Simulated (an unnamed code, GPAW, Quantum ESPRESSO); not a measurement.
# Bands by layer and vacuum level of monolayer VO2, part 2 of 7

How far below the vacuum do the levels of monolayer VO2 lie, and where along the normal do they sit?

unnamed code, Quantum ESPRESSO 7.5 and GPAW 26.7.0; DFT, PBEsol+U, plane-wave PAW, default files, scalar-relativistic (the session's first sound run).

So far. Step 2 (The crystal that the slab is cut from): This run is spin-polarised, with a net moment of 1.00 μB a cell.

### Step 3. Relaxation

System of this step: VO2. The cell holds 3 atoms: 2 O and 1 V. Cell: a = 2.943 Å, b = 2.943 Å, c = 16.932 Å, α = 90.0°, β = 90.0°, γ = 62.8°. It derives from VO2. How the cell was made: sheets cut from a layered crystal; 1 sheet. Regions: L1, 1 atom (1 O); L2, 1 atom (1 V); L3, 1 atom (1 O). Vacuum lies along c.

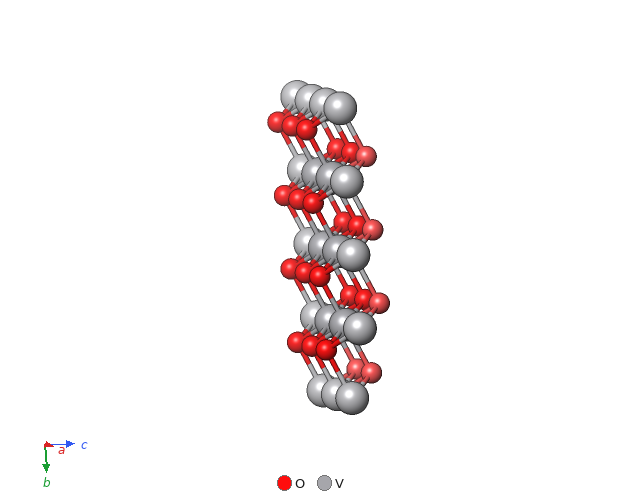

The cell of this step (oxygen red, vanadium grey). 2×3×1 cells are drawn. Some periodic images of atoms are drawn too.

The cut or typed positions aren't at rest, and spectra shift with geometry, so the relaxation comes first. A dispersion term is on.

input.yaml

```yaml
crystal:
  lattice:
    - [2.943202433, 0.0, 0.0]
    - [1.344997885, 2.617903981, 0.0]
    - [0.0, 0.0, 16.9316665746]
  atoms:
    - { symbol: O, position: [0.367088742, 0.367088742, 0.557043014] }
    - { symbol: V, position: [0.690911298, 0.690911298, 0.5], spin: 2.0 }
    - { symbol: O, position: [0.014733855, 0.014733855, 0.442956986] }
magnetization:
  spin_polarized: true
kpoints:
  mp_grid: { grid: [8, 8, 1] }
scf:
  occupations: { method: fermi_dirac, width: 0.02 }
  n_extra_bands: 8
hamiltonian:
  xc: pbesol
  pseudopotentials: { kind: paw }
  dispersion: d3bj
  hubbard: [{ species: V, l: d, u_eff: 3.25 }]
output:
  forces: true
  write_potential: true
  volumetric_format: []
relax:
  f_tol: 0.03
  max_steps: 45
```

Run with:

```sh
$ dft run input.yaml --threads 4 --pin off --max-ram 12288MiB --backend cpu --events-out ev --progress --plain --runs-dir out
```

Numbers of over 12 decimals in the logs are rounded to 6 here.

What it wrote:

```text
[...]
Crystal: 3 atoms, lattice volume = 130.459 Å³
Basis set: ecut = 420 eV, 2525 PW (Γ), exchange–correlation on 40×40×240 points (8 copies of the dense FFT grid, shifted against one another)
Bands: 21, of which v1, the nominal top of the filled ones, is band 13 counted from 1 (12 counted from 0)
Symmetry: 4 space group operations
[...]
k-points: 21 of 64
[...]
Starting moments: Σ|m| = 2 μB on 1 of 3 sites
[...]
SCF iter   1: F=—  HF=-4009.206932 eV  |F-HF|=—  |Δ(HF+E_count)|=         —  Δρ=7.10e-2 (↑7.10e-2 ↓5.18e-2)  dr2=1.90e1  dr2_m=5.87e-1  M=1.000 μB ∫|m|=1.245 μB  β_m=0.30  ethr=3.10e-3  ⟨swp⟩=8.0  Hψ=5149  notcnv=0
[...]
SCF iter  21: F=-4005.908916 eV  HF=-4005.908915 eV  |F-HF|=4.21e-7  |Δ(HF+E_count)|=   1.25e-5  Δρ=1.84e-5 (↑1.84e-5 ↓1.36e-5)  dr2=1.02e-7  dr2_m=2.37e-7  M=1.000 μB ∫|m|=1.247 μB  ethr=1.85e-9  ⟨swp⟩=8.6  Hψ=5740  notcnv=0
SCF 1 converged in 21 iterations: F = -4005.908916 eV  dr2 = 1.02e-7
[...]
relax step   1: F+E_penalty+E_count = -4005.90891573 eV  Δ(F+E_penalty+E_count) = +0.000e0 eV  max|allowed force component| = 7.786e-1 eV/Å  Δτ_max = 0.0000 Å  (21 SCF iters, dr2 threshold 2.25e-5 eV, accepted)
[...]
SCF iter   7: F=-4005.940329 eV  HF=-4005.940329 eV  |F-HF|=2.42e-7  |Δ(HF+E_count)|=   5.36e-5  Δρ=4.43e-5 (↑4.43e-5 ↓2.41e-5)  dr2=1.99e-6  dr2_m=5.30e-7  M=1.000 μB ∫|m|=1.235 μB  ethr=1.38e-8  ⟨swp⟩=9.8  Hψ=5915  notcnv=0
SCF 2 converged in 7 iterations: F = -4005.940329 eV  dr2 = 1.99e-6
relax step   2: F+E_penalty+E_count = -4005.94032916 eV  Δ(F+E_penalty+E_count) = -3.141e-2 eV  max|allowed force component| = 2.018e-1 eV/Å  Δτ_max = 0.0323 Å  (7 SCF iters, dr2 threshold 3.79e-5 eV, accepted)
SCF iter   1: F=—  HF=-4005.943046 eV  |F-HF|=—  |Δ(HF+E_count)|=         —  Δρ=5.02e-4 (↑4.80e-4 ↓5.02e-4)  dr2=1.34e-3  dr2_m=1.25e-5  M=1.000 μB ∫|m|=1.232 μB  β_m=0.30  ethr=5.45e-5  ⟨swp⟩=2.9  Hψ=2194  notcnv=0  defer=162
[...]
SCF iter   8: F=-4005.942576 eV  HF=-4005.942576 eV  |F-HF|=3.79e-9  |Δ(HF+E_count)|=   9.00e-7  Δρ=5.82e-6 (↑5.82e-6 ↓2.44e-6)  dr2=2.69e-8  dr2_m=1.57e-8  M=1.000 μB ∫|m|=1.232 μB  ethr=4.37e-10  ⟨swp⟩=8.4  Hψ=5437  notcnv=0
SCF 3 converged in 8 iterations: F = -4005.942576 eV  dr2 = 2.69e-8
relax step   3: F+E_penalty+E_count = -4005.94257581 eV  Δ(F+E_penalty+E_count) = -2.247e-3 eV  max|allowed force component| = 2.553e-3 eV/Å  Δτ_max = 0.0110 Å  (8 SCF iters, dr2 threshold 2.55e-6 eV, accepted)
[...]
SCF iter   4: F=-4005.942576 eV  HF=-4005.942576 eV  |F-HF|=4.22e-10  |Δ(HF+E_count)|=   1.60e-8  Δρ=5.40e-7 (↑5.40e-7 ↓4.93e-7)  dr2=1.41e-10  dr2_m=2.21e-10  M=1.000 μB ∫|m|=1.232 μB  ethr=4.01e-11  ⟨swp⟩=6.9  Hψ=4595  notcnv=0
SCF 4 converged in 4 iterations: F = -4005.942576 eV  dr2 = 1.41e-10
relax step   4: F+E_penalty+E_count = -4005.94257584 eV  Δ(F+E_penalty+E_count) = -3.360e-8 eV  max|allowed force component| = 2.496e-3 eV/Å  Δτ_max = 0.0000 Å  (4 SCF iters, accepted)
NSCF: frozen V_eff on 21 k-points
the band table was solved once a step of the walk had ended and its energy, with any forces and stress, was formed, with the checks that follow a solve (6453 applications of the Hamiltonian). They found nothing against the state; the energy, forces and stress were not computed again (output.eigenvalues in the input reference)
WARN: The output density's exchange-correlation potential varies sharply where the density is thin. Do not read a vacuum level from v_tot or v_xc, or from such a field of the output density. On a cell that repeats whose density bears no net charge and no dipole along the vacuum's axis use v_es (v_loc + v_h of the components); under efield.dipole_correction with no amplitude use v_es + v_field, which holds any externa [...]
SCF converged after 4 iterations
Magnetization: 1.0000 μB (13.0000 up, 12.0000 down)
Absolute magnetization: 1.2317 μB (∫|ρ↑−ρ↓|, with the PAW one-centre terms)
[...]
Per-site moments (μB) at R_I (Å): [(-0.051730, 0.772717), (0.835635, 0.772717), (-0.051730, 0.772717)]
Free energy (F): -4005.942576 eV
[...]
Internal energy: -4005.942576 eV  (E = F + TS)
E sigma→0 (E₀):  -4005.942576 eV
Fermi energy:    -3.007721 eV
[...]
--- Forces (eV/Å), atoms counted from 1 ---
  atom   1  O     -0.00139226    -0.00084996    -0.00249611
  atom   2  V     -0.00000000     0.00000000     0.00000000
  atom   3  O      0.00139226     0.00084996     0.00249611
  max |Σ_I F_I| component: 0.00e0 eV/Å
--- Band table (eV; the first three rows and the last of 42) ---
  k-point 0 ↑: bands = [... 9 lower, -4.9956, -4.6423, -4.5722, -4.3442, -2.5268, -1.2990, 1.4425, 1.4575, ... 4 higher]
  k-point 1 ↑: bands = [... 9 lower, -5.6378, -5.0950, -4.6926, -3.7330, -2.2569, -1.3288, 1.0034, 1.3600, ... 4 higher]
  k-point 2 ↑: bands = [... 9 lower, -6.8157, -5.7098, -4.3954, -3.5170, -1.9970, -1.4257, 0.3941, 1.2312, ... 4 higher]
  k-point 20 ↓: bands = [... 9 lower, -6.2283, -6.0824, -5.1252, -0.9348, -0.8854, -0.2930, 1.4644, 1.7699, ... 4 higher]
Occupation matrices written to <dir>
--- The result so far, ahead of a search for a lower minimum behind the relaxation; the run's own can be another ---
--- Relaxed structure (4 steps of the walk, 4 accepted, 0 SCFs on fresh bases) ---
  F+E_penalty+E_count = -4005.94257584 eV   max|allowed force component| = 2.496e-3 eV/Å
  atoms:
    - { symbol: O, position: [0.366419, 0.366419, 0.554490] }
    - { symbol: V, position: [0.690911, 0.690911, 0.500000] }
    - { symbol: O, position: [0.015404, 0.015404, 0.445510] }
--- Search for a lower minimum behind the relaxation: the rows below count on from the relaxation's ---
SCF iter   1: F=—  HF=-4009.184069 eV  |F-HF|=—  |Δ(HF+E_count)|=         —  Δρ=7.52e-2 (↑7.52e-2 ↓5.15e-2)  dr2=1.86e1  dr2_m=9.40e-1  M=1.000 μB ∫|m|=1.234 μB  β_m=0.30  ethr=3.10e-3  ⟨swp⟩=8.0  Hψ=5179  notcnv=0
[...]
SCF iter  15: F=—  HF=-4005.939290 eV  |F-HF|=—  |Δ(HF+E_count)|=   1.49e-3  Δρ=1.26e-3 (↑1.16e-3 ↓1.26e-3)  dr2=1.59e-5  dr2_m=1.75e-3  M=1.000 μB ∫|m|=1.310 μB  β_m=0.30  ethr=3.64e-9  ⟨swp⟩=3.8  Hψ=1748  notcnv=0  defer=155
[...]
spin-set hold released at iteration 15 (site moments' squared step at or under half its running peak, from the soft ceiling on): the magnetisation degrees of freedom join the quasi-Newton model from the next iteration; the mixer history was flushed
SCF iter  16: F=—  HF=-4005.940291 eV  |F-HF|=—  |Δ(HF+E_count)|=   1.00e-3  Δρ=1.16e-3 (↑1.16e-3 ↓9.83e-4)  dr2=4.60e-5  dr2_m=1.37e-3  M=1.000 μB ∫|m|=1.298 μB  β_m=0.52  ethr=3.64e-9  ⟨swp⟩=3.5  Hψ=1671  notcnv=0  defer=155
[...]
SCF iter  22: F=-4005.942576 eV  HF=-4005.942576 eV  |F-HF|=5.73e-9  |Δ(HF+E_count)|=   2.71e-8  Δρ=2.14e-6 (↑2.14e-6 ↓5.90e-7)  dr2=1.65e-9  dr2_m=1.76e-9  M=1.000 μB ∫|m|=1.232 μB  ethr=2.75e-11  ⟨swp⟩=1.0  Hψ=2334  notcnv=0
SCF 1 converged in 22 iterations: F = -4005.942576 eV  dr2 = 1.65e-9
Symmetry: 2 space group operations
k-points: 34 of 64
[...]
SCF iter   4: F=-4005.942576 eV  HF=-4005.942576 eV  |F-HF|=4.48e-9  |Δ(HF+E_count)|=   1.82e-6  Δρ=1.73e-6 (↑1.73e-6 ↓5.30e-7)  dr2=5.84e-9  dr2_m=8.63e-10  M=1.000 μB ∫|m|=1.232 μB  ethr=4.00e-10  ⟨swp⟩=1.0  Hψ=3128  notcnv=0
a single-point calculation of the run's input, under the relaxation's own `scf.mixing.negative_modes` where the relaxation goes by `scf.lower_state_search: light` itself or types `scf.max_iter`, was made at the relaxed geometry, from the atoms, in 26 SCF iterations in all. It converged +0.0 meV from the relaxation's final energy, with moments (-0.05, 0.84, -0.05 Bohr magnetons, atom by atom), which does not count as lower, and the relaxation's result stands. No further magnetic order was relaxed to its end, and one can end lower (see `relax.adjacent_minimum`).
SCF converged after 4 iterations
Magnetization: 1.0000 μB (13.0000 up, 12.0000 down)
Absolute magnetization: 1.2317 μB (∫|ρ↑−ρ↓|, with the PAW one-centre terms)
[...]
Per-site moments (μB) at R_I (Å): [(-0.051730, 0.772717), (0.835635, 0.772717), (-0.051730, 0.772717)]
Free energy (F): -4005.942576 eV
[...]
Internal energy: -4005.942576 eV  (E = F + TS)
E sigma→0 (E₀):  -4005.942576 eV
Fermi energy:    -3.007721 eV
[...]
--- Forces (eV/Å), atoms counted from 1 ---
  atom   1  O     -0.00139226    -0.00084996    -0.00249611
  atom   2  V     -0.00000000     0.00000000     0.00000000
  atom   3  O      0.00139226     0.00084996     0.00249611
  max |Σ_I F_I| component: 0.00e0 eV/Å
--- Band table (eV; the first three rows and the last of 42) ---
  k-point 0 ↑: bands = [... 9 lower, -4.9956, -4.6423, -4.5722, -4.3442, -2.5268, -1.2990, 1.4425, 1.4575, ... 4 higher]
  k-point 1 ↑: bands = [... 9 lower, -5.6378, -5.0950, -4.6926, -3.7330, -2.2569, -1.3288, 1.0034, 1.3600, ... 4 higher]
  k-point 2 ↑: bands = [... 9 lower, -6.8157, -5.7098, -4.3954, -3.5170, -1.9970, -1.4257, 0.3941, 1.2312, ... 4 higher]
  k-point 20 ↓: bands = [... 9 lower, -6.2283, -6.0824, -5.1252, -0.9348, -0.8854, -0.2930, 1.4644, 1.7699, ... 4 higher]
--- Relaxed structure (4 steps of the walk, 4 accepted, 0 SCFs on fresh bases) ---
  F+E_penalty+E_count = -4005.94257584 eV   max|allowed force component| = 2.496e-3 eV/Å
  atoms:
    - { symbol: O, position: [0.366419, 0.366419, 0.554490] }
    - { symbol: V, position: [0.690911, 0.690911, 0.500000] }
    - { symbol: O, position: [0.015404, 0.015404, 0.445510] }
```

Run time: 15 s. Hardware: 4 threads of AMD EPYC 9R14 (Zen 4), shared host; peak memory 0.79 GiB.

Step by step:

| step | energy less that of the first step (eV) | largest force component (eV/Å) |
| --- | --- | --- |
| 1 | 0.0000 | 0.7786 |
| 2 | -0.0314 | 0.2018 |
| 3 | -0.0337 | 0.0026 |
| 4 | -0.0337 | 0.0025 |
| 4 | -0.0337 | 0.0025 |

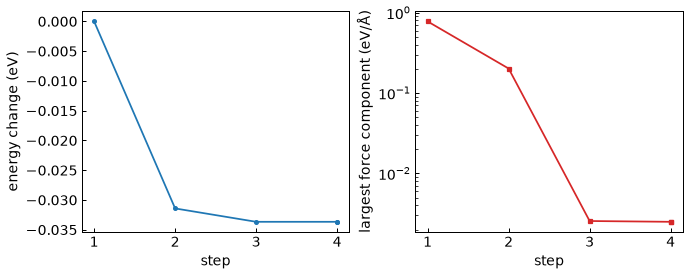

Energy and largest force along the relaxation.

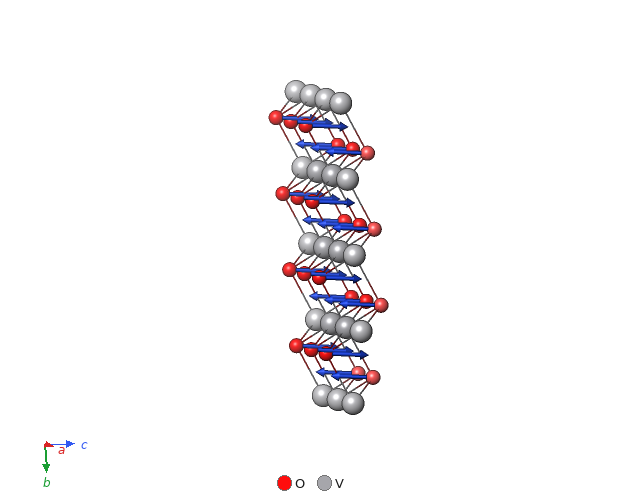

Displacements in the relaxation, exaggerated; the longest in the cell stands for 0.04 Å. 2×3×1 cells are drawn. Some periodic images of atoms are drawn too.

The atoms that moved most (Å):

```
atom      dx      dy      dz  length
  O1  -0.003  -0.002  -0.043   0.043
  O3   0.003   0.002   0.043   0.043
```

The relaxed structure:

```xyz
3
Lattice="2.9432 0.0000 0.0000 1.3450 2.6179 0.0000 0.0000 0.0000 16.9317" Properties=species:S:1:pos:R:3
O     1.5713    0.9592    9.3884
V     2.9628    1.8087    8.4658
O     0.0661    0.0403    7.5432
```

Numbers from this step:

* free energy: -4005.9426 eV
* Fermi energy: -3.008 eV
* magnetization: 1 μB
* absolute magnetization: 1.232 μB
* site moments: -0.05173, 0.8356, -0.05173 μB
* gap on the k-mesh: 0.9901 eV
* ionisation potential, upper face: 7.460 eV
* upper vacuum level less the lowest empty level (Kohn–Sham affinity): 6.469 eV
* ionisation potential, lower face: 7.460 eV

The relaxation ends 11 meV an atom lower, with a largest force component of 0.0025 eV/Å.

### Step 4. Layer-resolved bands, DOS and potential

The main run: bands along the zone's path, the projected DOS and the planar potential.

input.yaml

```yaml
crystal:
  lattice:
    - [2.9432024332, -1.0e-10, 0.0]
    - [1.344997885, 2.6179039807, 0.0]
    - [0.0, 0.0, 16.9316665746]
  atoms:
    - { symbol: O, position: [0.366418986, 0.366418986, 0.5544900871] }
    - { symbol: V, position: [0.6909112983, 0.6909112983, 0.5], spin: 2.0 }
    - { symbol: O, position: [0.0154036107, 0.0154036107, 0.4455099129] }
magnetization:
  spin_polarized: true
kpoints:
  mp_grid: { grid: [10, 10, 1] }
scf:
  occupations: { method: fermi_dirac, width: 0.02 }
  n_extra_bands: 8
hamiltonian:
  xc: pbesol
  pseudopotentials: { kind: paw }
  hubbard: [{ species: V, l: d, u_eff: 3.25 }]
output:
  forces: true
  write_potential: true
  volumetric_format: []
  efg: { contact_densities: true }
  dos:
    projected: true
    de: 0.05
    e_range: [-30, 12]
    method: { smearing: { sigma: 0.12, scheme: gaussian } }
  eigenstates:
    kpoints:
      - [0.5, 0.0, 0.0]
      - [0.45833333, 0.0, 0.0]
      - [0.41666667, 0.0, 0.0]
      - [0.375, 0.0, 0.0]
      - [0.33333333, 0.0, 0.0]
      - [0.29166667, 0.0, 0.0]
      # [... 40 more points ...]
      - [0.04545455, -0.04545455, 0.0]
      - [0.02272727, -0.02272727, 0.0]
    e_range: [-8.0, 6.0]
    unfold:
      supercell_matrix: [[1, 0, 0], [0, 1, 0], [0, 0, 1]]
      layers:
        axis: 3
        edges: [0.209266, 0.41598, 0.464563, 0.535437, 0.58402, 0.790734]
```

What it wrote:

```text
[...]
Crystal: 3 atoms, lattice volume = 130.459 Å³
Basis set: ecut = 420 eV, 2525 PW (Γ), exchange–correlation on 40×40×240 points (8 copies of the dense FFT grid, shifted against one another)
Bands: 21, of which v1, the nominal top of the filled ones, is band 13 counted from 1 (12 counted from 0)
Symmetry: 4 space group operations
[...]
k-points: 31 of 100
[...]
Starting moments: Σ|m| = 2 μB on 1 of 3 sites
[...]
SCF iter   1: F=—  HF=-4008.921723 eV  |F-HF|=—  |Δ(HF+E_count)|=         —  Δρ=7.53e-2 (↑7.53e-2 ↓5.15e-2)  dr2=1.86e1  dr2_m=9.41e-1  M=1.000 μB ∫|m|=1.232 μB  β_m=0.30  ethr=3.10e-3  ⟨swp⟩=8.0  Hψ=7630  notcnv=0
[...]
SCF iter  23: F=-4005.677185 eV  HF=-4005.677185 eV  |F-HF|=2.36e-8  |Δ(HF+E_count)|=   4.19e-7  Δρ=2.67e-6 (↑2.67e-6 ↓2.55e-6)  dr2=3.21e-8  dr2_m=1.09e-9  M=1.000 μB ∫|m|=1.232 μB  ethr=2.54e-10  ⟨swp⟩=11.2  Hψ=8942  notcnv=0
SCF 1 converged in 23 iterations: F = -4005.677185 eV  dr2 = 3.21e-8
[...]
Symmetry: 2 space group operations
k-points: 52 of 100
[...]
SCF iter   4: F=-4005.677185 eV  HF=-4005.677185 eV  |F-HF|=2.24e-9  |Δ(HF+E_count)|=   1.83e-6  Δρ=9.65e-7 (↑7.65e-7 ↓9.65e-7)  dr2=2.91e-9  dr2_m=2.01e-10  M=1.000 μB ∫|m|=1.232 μB  ethr=4.00e-10  ⟨swp⟩=1.0  Hψ=4784  notcnv=0
[...]
SCF converged after 23 iterations
Magnetization: 1.0000 μB (13.0000 up, 12.0000 down)
Absolute magnetization: 1.2322 μB (∫|ρ↑−ρ↓|, with the PAW one-centre terms)
[...]
Per-site moments (μB) at R_I (Å): [(-0.051838, 0.772717), (0.835777, 0.772717), (-0.051838, 0.772717)]
Free energy (F): -4005.677185 eV
[...]
Internal energy: -4005.677185 eV  (E = F + TS)
E sigma→0 (E₀):  -4005.677185 eV
Fermi energy:    -3.001458 eV
[...]
--- Forces (eV/Å), atoms counted from 1 ---
  atom   1  O     -0.00122990    -0.00075084     0.00455887
  atom   2  V     -0.00000000     0.00000000     0.00000000
  atom   3  O      0.00122990     0.00075084    -0.00455887
  max |Σ_I F_I| component: 0.00e0 eV/Å
--- PAW observables at the nuclei: V_zz in 10²¹ V/m², potentials from the cell's mean, atoms counted from 1 ---
  atom   1  O  V_zz =    -1.664330   η = 0.9227   by run symmetry: allowed
            electrostatic potential = -611.093509 V   contact ρ = 2144.702669 e/Å³   contact ρ_s (e/Å³): all electrons -0.071488, valence -0.167358
  atom   2  V  V_zz =    +3.371508   η = 0.0717   by run symmetry: allowed
[...]
atom   3  O  V_zz =    -1.664330   η = 0.9227   by run symmetry: allowed
[...]
--- Band table (eV; the first three rows and the last of 62) ---
  k-point 0 ↑: bands = [... 9 lower, -4.9958, -4.6425, -4.5724, -4.3444, -2.5275, -1.2989, 1.4426, 1.4575, ... 4 higher]
  k-point 1 ↑: bands = [... 9 lower, -5.3888, -4.9493, -4.7783, -3.8468, -2.3303, -1.3181, 1.1464, 1.3886, ... 4 higher]
  k-point 2 ↑: bands = [... 9 lower, -6.4072, -5.5034, -4.4543, -3.5240, -2.0767, -1.3755, 0.5787, 1.2711, ... 4 higher]
  k-point 30 ↓: bands = [... 9 lower, -6.2288, -6.0826, -5.1255, -0.9345, -0.8852, -0.2927, 1.4646, 1.7701, ... 4 higher]
Occupation matrices written to <dir>
```

Wall time 12 s (4 threads); peak memory 0.96 GiB; 44 s of CPU time.

Numbers from this step:

- free energy: -4005.6772 eV
- Fermi energy: -3.001 eV
- magnetization: 1.0000 μB
- site moments: -0.05184, 0.8358, -0.05184 μB
- gap on the k-mesh: 0.9845 eV
- zero of energy: valence-band maximum
- share of occupied states in no projected shell: 0.006 of the occupied states in the window
- ionisation potential, upper face: 7.455 eV
- upper vacuum level less the lowest empty level (Kohn–Sham affinity): 6.470 eV
- ionisation potential, lower face: 7.455 eV

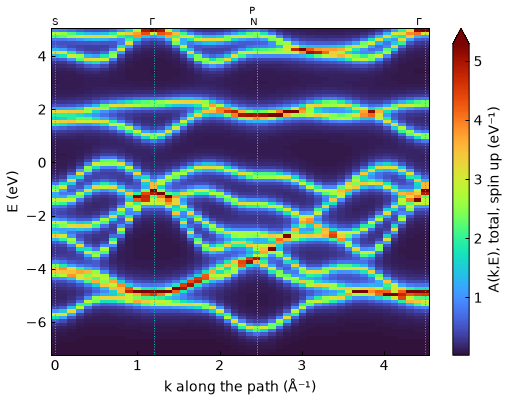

A(k,E), total, spin up over k along the path and E. Zero: valence-band maximum.

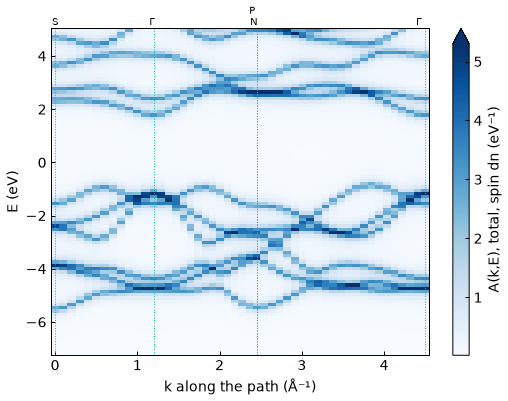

A(k,E), total, spin dn over k along the path and E. Zero: valence-band maximum.

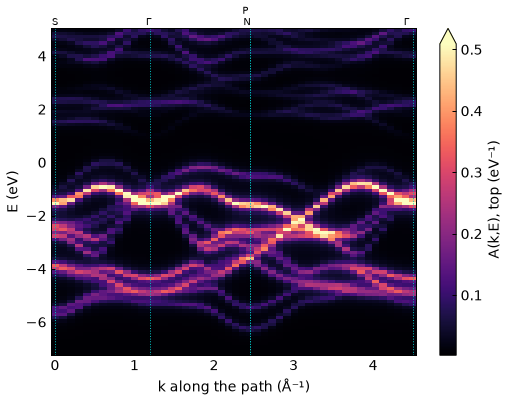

A(k,E), top over k along the path and E. Zero: valence-band maximum.

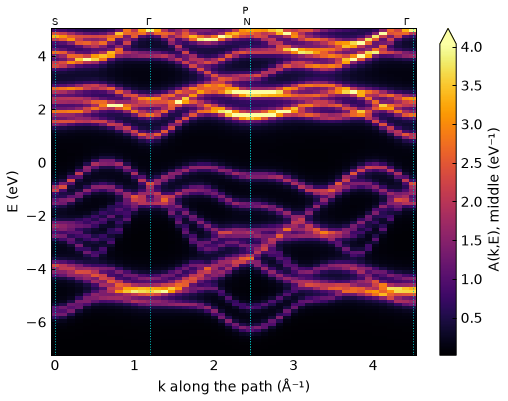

A(k,E), middle over k along the path and E. Zero: valence-band maximum.

[end of part 2 of 7]

[Logs are printed without paths, hosts, clocks, repeated set-up lines and the standing remarks that a program may print on its own settings, such as how far it seeks lower states.]

[Hosts, paths, dates, database ids (printed as entryN), source tags and the programs' standing remarks are cut or masked in the printed files.]

[Maps of the electrostatic potential energy from the unnamed code leave out the sawtooth potential of an applied field or a dipole correction, so their vacuum need not be flat; work functions include it.]
